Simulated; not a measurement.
**LuSe and its elements: formation energy from the elements**

Is LuSe stable against its elements? Aim: a formation energy from the elements, for LuSe and its elements, run from a script.

Computed with an electronic-structure code, driven from Python. Level of theory: DFT r2SCAN, plane waves, PAW.

## Step 1: Starting point

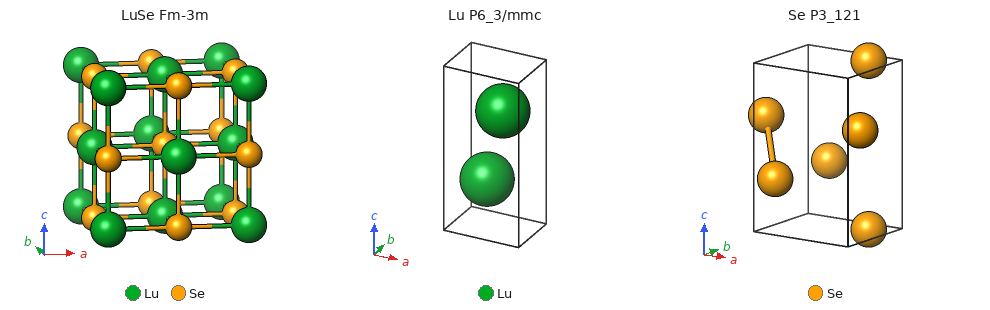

The starting structures, one conventional cell each, each at its own scale.

No structure file is read: the coordinates are typed or built in the script.

## Step 2: Script

formation_luse.py reads:

```python
'''Is LuSe bound against its elements, after relaxing cells and atoms.'''

from collections import Counter

import dft as az
from ase import Atoms
import numpy as np


def run_phase(name, crystal):
    calc = (
        crystal.calculation()
        .basis(600)
        .functional('r2scan')
        .kpoints(spacing=0.33)
        .occupations('fermi_dirac', width=0.02)
        .stress()
    )
    calc = calc.relax(force_tolerance=0.02, max_steps=40, cell=True)
    return calc.run(threads=1)


def counts(outcome):
    return Counter(site.symbol for site in outcome.lattice.sites)

def formation_energy(outcome, mu):
    n = counts(outcome)
    return (outcome.report['energy_sigma0_ev'] - sum(k * mu[element] for element, k in n.items())) / sum(n.values())


def volume_per_atom(outcome):
    return abs(np.linalg.det(outcome.lattice.cell_ang)) / len(outcome.lattice.sites)


def main() -> None:
    phases = {}
    luse = (
        az.Lattice.fcc(5.576)
        .space_group(225)
        .atom('Lu', (0.0, 0.0, 0.0))
        .atom('Se', (0.5, 0.0, 0.0))
        .primitive()
    )
    phases['LuSe'] = luse
    atoms = Atoms(
        ['Lu', 'Lu'],
        scaled_positions=[
            (1 / 3, 2 / 3, 0.25),
            (2 / 3, 1 / 3, 0.75),
        ],
        cell=[
            (3.5031, 0.0, 0.0),
            (-1.75155, 3.033774, 0.0),
            (0.0, 0.0, 5.5509),
        ],
        pbc=True,
    )
    lu = az.Crystal.from_ase(atoms)
    phases['Lu'] = lu
    se = (
        az.Lattice.from_parameters(4.3662, 4.3662, 4.9536, alpha=90, beta=90, gamma=120)
        .space_group(152)
        .atom('Se', (0.2254, 0.0, 1 / 3))
    )
    phases['Se'] = se

    done = {name: run_phase(name, crystal) for name, crystal in phases.items()}

    # energy of one atom in its reference phase
    references = {'Lu': 'Lu', 'Se': 'Se'}
    mu = {element: done[name].report['energy_sigma0_ev'] / len(done[name].lattice.sites) for element, name in references.items()}

    target = done['LuSe']
    heat = formation_energy(target, mu)
    n = counts(target)
    print('cell content:', dict(n), ' volume', round(volume_per_atom(target), 3), 'A^3/atom')
    print('formation energy', round(heat, 4), 'eV/atom,', round(heat * sum(n.values()), 4), 'eV per cell')
    print('bound against the elements' if heat < 0 else 'unbound against the elements')


if __name__ == '__main__':
    main()
```

## Step 3: Launch

Started as:

```bash
$ python formation_luse.py
```

The program printed:

```text
cell content: {<Element.LU: 'Lu'>: 1, <Element.SE: 'Se'>: 1}  volume 22.027 A^3/atom
formation energy -1.7778 eV/atom, -3.5556 eV per cell
bound against the elements
```

Run time: 2.4 min. Hardware: 1 thread of Arm Neoverse V1, shared host; peak memory 0.66 GiB.

Lines on the test bed's own set-up are left out of the output.

## Step 4: The engine's runs

The 3 runs, in the order started:

```csv
run,system,space group at the end,energy (eV/atom),from the elements (meV/atom),final volume (Å³/atom),pressure (GPa),SCF cycles in all,CPU time (s)
1,LuSe (2 atoms),Fm-3m,-10112.6928,-1777.8,22.03,0.00,31,21
2,Lu (2 atoms),P6_3/mmc,-14743.7037,0.0,28.80,-0.01,28,42
3,Se (3 atoms),P3_121,-5478.1263,0.0,29.10,0.04,34,82
```

Energies are extrapolated to zero smearing width, as in the script. Totals carry meaning only in balanced differences at one level of theory.

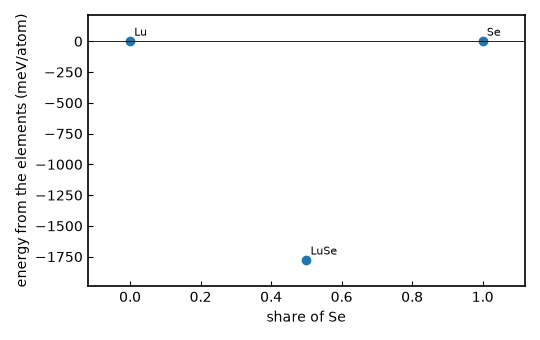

Energy from the elements against composition.

## Step 5: The relaxation of run 1, step by step

Relaxation path:

| step | energy from step 1 (eV/cell) | largest force component (eV/Å) | pressure (GPa) | volume (Å³) |
| --- | --- | --- | --- | --- |
| 1 | 0.0000 | 0.0000 | 1.57 | 43.34 |
| 2 | 0.0025 | 0.0000 | -1.91 | 45.01 |
| 3 | -0.0034 | 0.0000 | -0.05 | 44.08 |
| 4 | -0.0034 | 0.0000 | 0.00 | 44.05 |
| 5 | -0.0034 | 0.0000 | 0.00 | 44.05 |

Step 1 is the start. Step 5 repeats the geometry before it on a plane-wave basis chosen anew for that cell, so its energy need not be comparable with the rows above. Step 2 was tried and not accepted.

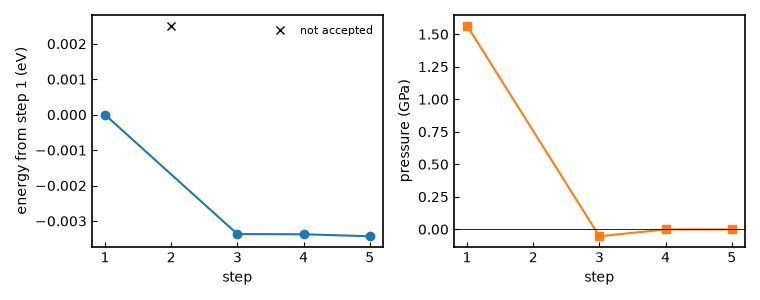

Energy and pressure along the relaxation.

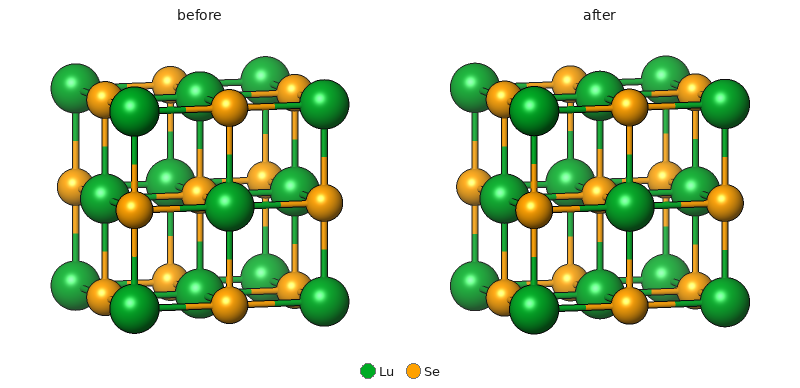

Before and after, at one scale. The change is too small to see at this scale.

Lengths and angles in the start's conventional setting:

|  | before | after | change |
| --- | --- | --- | --- |
| a (Å) | 5.576 | 5.606 | +0.5 % |
| b (Å) | 5.576 | 5.606 | +0.5 % |
| c (Å) | 5.576 | 5.606 | +0.5 % |
| volume (Å³/atom) | 21.67 | 22.03 | +1.6 % |
| shortest distance (Å) | 2.788 | 2.803 | +0.5 % |
| space group (0.01 Å) | Fm-3m | Fm-3m | same |

The run keeps the 48 symmetry operations of the start, so it could not have lowered the symmetry.

## Step 6: The relaxation of run 3, step by step

Relaxation path:

| step | E - E(step 1) (eV/cell) | largest force component (eV/Å) | pressure (GPa) | volume (Å³) |
| --- | --- | --- | --- | --- |
| 1 | 0.0000 | 0.0541 | 1.35 | 81.78 |
| 2 | -0.0107 | 0.0137 | -0.46 | 88.01 |
| 3 | -0.0156 | 0.0165 | -0.08 | 86.62 |
| 4 | -0.0161 | 0.0146 | 0.00 | 86.76 |
| 5 | -0.0164 | 0.0026 | 0.04 | 87.30 |
| 6 | -0.0165 | 0.0026 | 0.04 | 87.30 |

Step 1 is the start. Step 6 repeats the geometry before it on a plane-wave basis chosen anew for that cell, so its energy need not be comparable with the rows above.

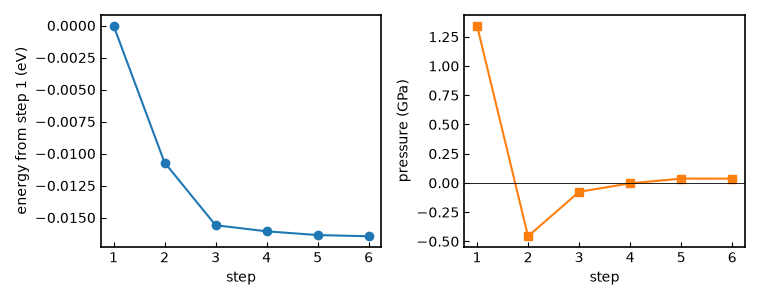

Energy and pressure along the relaxation.

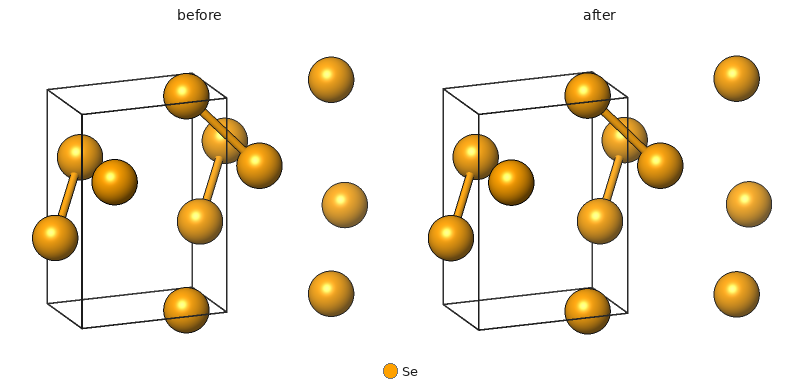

The structure before (left) and after (right) the relaxation, drawn at the same scale.

|  | before | after | change |
| --- | --- | --- | --- |
| a (Å) | 4.366 | 4.494 | +2.9 % |
| b (Å) | 4.366 | 4.494 | +2.9 % |
| c (Å) | 4.954 | 4.992 | +0.8 % |
| volume (Å³/atom) | 27.26 | 29.10 | +6.7 % |
| shortest distance (Å) | 2.373 | 2.375 | +0.1 % |
| space group (0.01 Å) | P3_121 | P3_121 | same |

The run keeps the 6 symmetry operations of the start, so it could not have lowered the symmetry.

## Step 7: Results

```
                                quantity           value
                           runs compared               3
energy of LuSe (run 1) from the elements  -1778 meV/atom
```

LuSe lies 1778 meV/atom below its elements, which says nothing yet of competing compounds. In run 1, over 2 moves the cell grew by 1.6 % in volume, and the space group stayed Fm-3m. In run 3, over 4 moves the cell grew by 6.7 % in volume, and the space group stayed P3_121. For the metals among these cells the mesh is coarse, so their volumes and pressures are rough. The compound is the structure given, not necessarily its lowest; energies are at zero temperature, with no correction for gases. A semilocal functional's error on such energies is often 0.05 to 0.1 eV an atom, and 0.1 to 0.3 eV against gases such as O2 or F2.
